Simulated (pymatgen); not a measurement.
# What a change of the lattice constants does to the lines of CsCu₂Br₃

CsCu₂Br₃ in the orthorhombic space group Cmcm, with a = 9.871 Å, b = 12.348 Å and c = 5.813 Å. Kinematic patterns for X-rays of 1 Å, computed for this cell and for copies with all axes scaled by −1.0 % and +1.0 %.

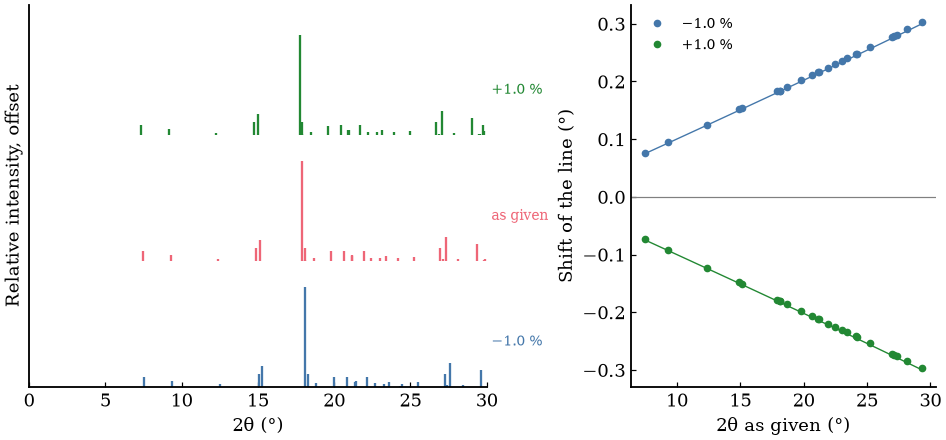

When every axis shrinks by 1.0 %, (110) at 7.44° moves by 0.08° and (350) at 29.33° by 0.30°. Differentiating Bragg's law gives Δ(2θ) = −2 tan θ · Δd/d (the curves on the right), so the same strain shifts lines at high angles most. That's why lattice constants are best taken from them.

Measured cost of the runs behind these results (pymatgen, X-ray powder pattern, CsCu2Br3): 3 runs, 1.4 s each, on 1 thread of Arm Neoverse V1, shared host.
